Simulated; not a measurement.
## STM study: Hf2Hg(001) (I4/mmm bulk, the cell from a database of computed structures, not from a measurement, 5 atomic planes (those closer than 0.6 Å count as one), 7 Å, Hf-terminated, slab composition Hf4Hg)

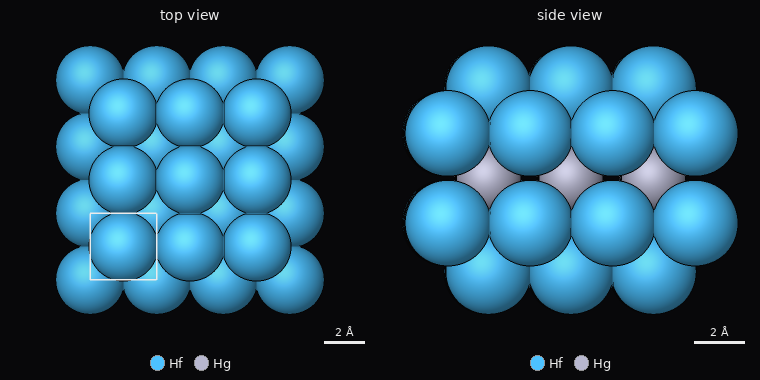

The relaxed structure from above and from the side.

All numbers here come from DFT LDA, scalar-relativistic, plane waves, PAW. Cutoff 420 eV, 21 × 21 k-points, Gaussian smearing 0.1 eV, dipole correction. The slab is a cut without reconstruction beyond its cell, at the source's lattice constants, with its lower half held fixed and the rest relaxed. Relaxation changes the spacing of inner planes by up to 6 %, all the same way; the held half keeps the source's spacing. No spin polarisation. Spin–orbit coupling is left out; with Hf and Hg it can shift levels and gaps. The run couldn't confirm all of its levels under its output density. The run warns that the functional's potential is rough in the thin density of the vacuum, where the tip is; weak contrasts and barriers may feel it.

Model: Tersoff–Hamann, s-wave tip, no tip–sample forces. Bias windows are sharp sums over the levels of the k mesh.

```
CELL_PARAMETERS angstrom
3.33008 0.00000 0.00000
0.00000 3.33008 0.00000
0.00000 0.00000 25.75703
ATOMIC_POSITIONS crystal
Hf 0.50000 0.50000 0.34942
Hf 0.00000 0.00000 0.42534
Hg 0.50000 0.50000 0.49615
Hf 0.00000 0.00000 0.56613
Hf 0.50000 0.50000 0.63612
```

### 1. One image

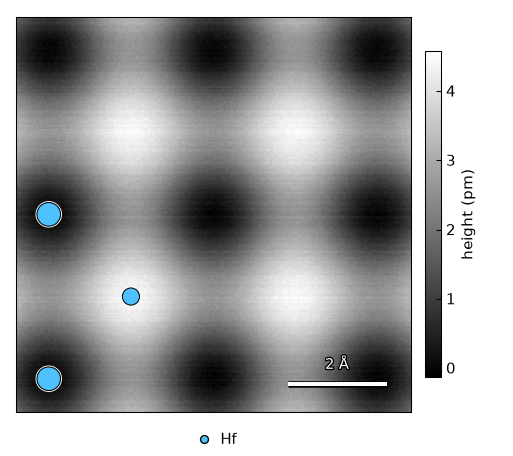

Constant-current image at a set point of 2.5 × 10⁻⁴ e/Å³ of this surface, sample bias −0.25 V. The atoms seen from above are drawn over one corner (deeper ones smaller). Noise was added to mimic a scan.

> Assign the bright and dark features to the surface structure.

The brightest spots lie over the sites above the Hf atoms 1.8 Å below the top plane; the darkest points are over the top Hf atoms. The corrugation is 4 pm at a mean tip height of 3.5 Å. So weak a contrast (4 pm) depends on the k-mesh and on the tip.

### 2. Approach curves

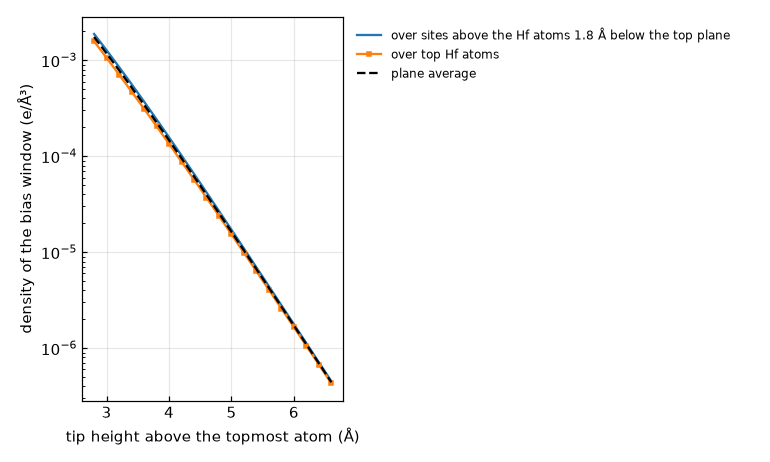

Approach curves over this surface at a sample bias of −1.00 V.

> Estimate the decay constant and the apparent barrier, and compare with the vacuum level, which the run puts 3.88 eV above zero bias.

Near 4 Å the plane average falls as exp(−2.15 z/Å), a factor of 8.6 per ångström, which gives an apparent barrier of 4.4 eV (0.952 eV Å² times the slope squared). The curve is still bending at 4 Å, since the potential hasn't yet risen to the vacuum level: further out the slope reaches 2.26 per Å, an apparent barrier of 4.9 eV. That far value is above 3.88 eV. At 4 Å the 0.25 eV of states nearest the highest filled state carry 62 % of the density.

### 3. States by depth

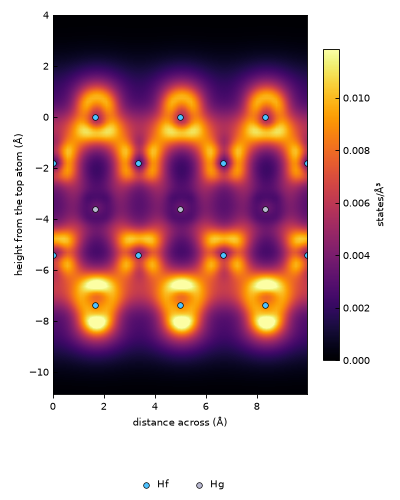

Density of all states between +0.25 and +0.50 eV (zero: the Fermi level) of this surface: side view, averaged along the second cell vector.

The picture shows the smooth PAW orbitals' density alone; the shares below count all of it.

> Where in the slab do these states sit?

The window holds 0.78 states per cell. Shares by plane (space cut midway between planes), top to bottom: Hf 24 %, Hf 17 %, Hg 12 %, Hf 18 %, Hf 29 %; the outer planes' shares include the vacuum, and density in a gap between layers is shared out between the planes on either side.

### 4. Bias series

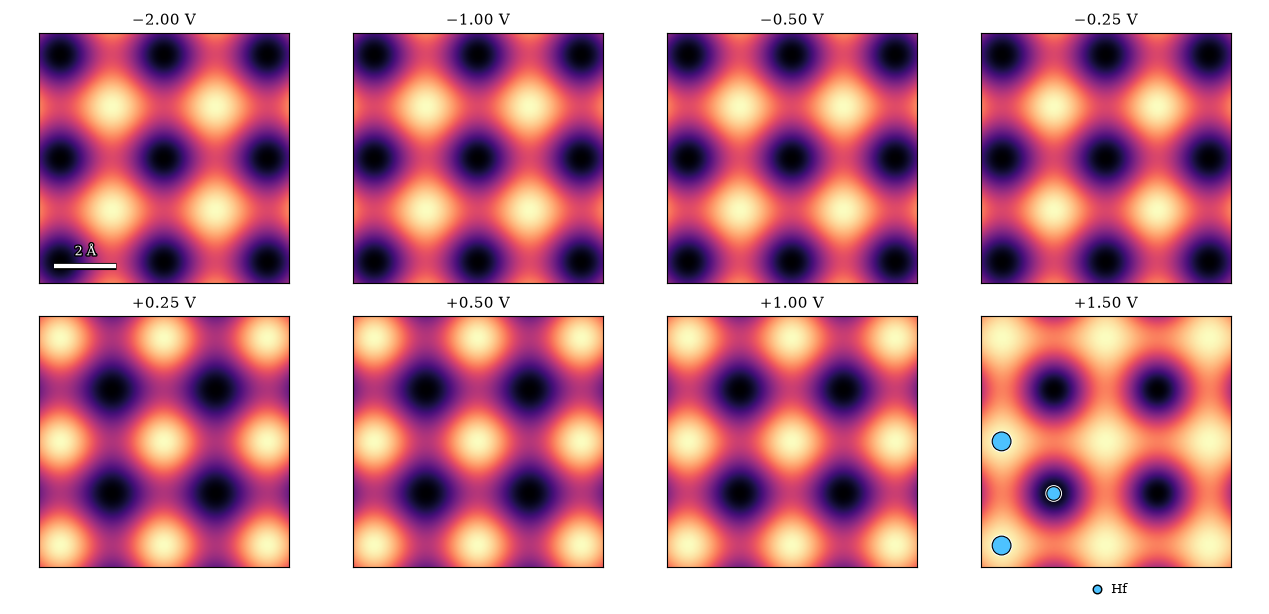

Constant-current images of this surface at 8 sample biases, each on its own colour scale; the last has the atoms seen from above drawn over one corner (deeper ones smaller).

> How do the images change with bias?

| bias | set point (e/Å³) | corrugation | brightest over |
| --- | --- | --- | --- |
| −2.00 V | 4.7 × 10⁻⁴ | 9 pm | sites above the Hf atoms 1.8 Å below the top plane |
| −1.00 V | 4.2 × 10⁻⁴ | 8 pm | sites above the Hf atoms 1.8 Å below the top plane |
| −0.50 V | 3.7 × 10⁻⁴ | 6 pm | sites above the Hf atoms 1.8 Å below the top plane |
| −0.25 V | 2.5 × 10⁻⁴ | 4 pm | sites above the Hf atoms 1.8 Å below the top plane |
| +0.25 V | 8.7 × 10⁻⁴ | 9 pm | top Hf atoms |
| +0.50 V | 9.5 × 10⁻⁴ | 9 pm | top Hf atoms |
| +1.00 V | 1.1 × 10⁻³ | 11 pm | top Hf atoms |
| +1.50 V | 1.5 × 10⁻³ | 10 pm | top Hf atoms |

The slab has states at the Fermi level, so this model gives a current down to small biases. Its work function (top face) is 3.88 eV.

The weakest contrasts here depend on the k mesh and on the tip.

Of two timed runs behind this (inputs of 5 atoms), the shorter needed 4.2 min of wall time and the longer 8.1 min, on one thread of Arm Neoverse N1. For example: LDA relaxation, 4.2 min. Launch command: `dft run input.yaml --threads 1 --pin off --max-ram 2211MiB --backend cpu --events-out ev --progress --plain --runs-dir out`. The hosts were shared with other jobs. The program was a development build.
